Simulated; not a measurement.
# TiSi₂: electron bands, by element

TiSi₂ (space group Cmcm, No. 63), with a = 3.530 Å, b = 13.519 Å and c = 3.565 Å. A PBE calculation by the program (a plane-wave cutoff of 420 eV and 12 × 12 × 12 k-points). The size of the dots shows how much of each state lies on each element, as shares of the weight projected on atoms.

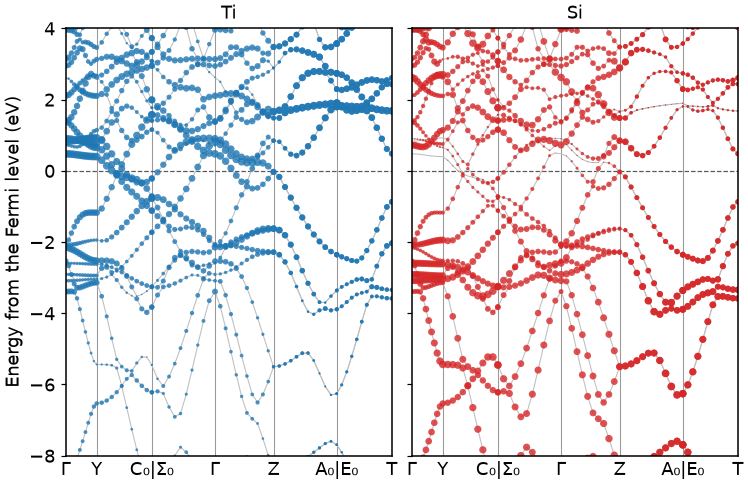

Within 0.3 eV of the Fermi level the states on these lines have 81 % of their weight on Ti and 19 % on Si. The run says nothing on whether this crystal structure is the stable one.

Run time: 42 s on 2 threads of Arm Neoverse V2, shared host (SCF, bands and DOS, PBE, TiSi2, 6 atoms, k-mesh 12×12×12, cutoff 420 eV, dense mesh 16×16×16).
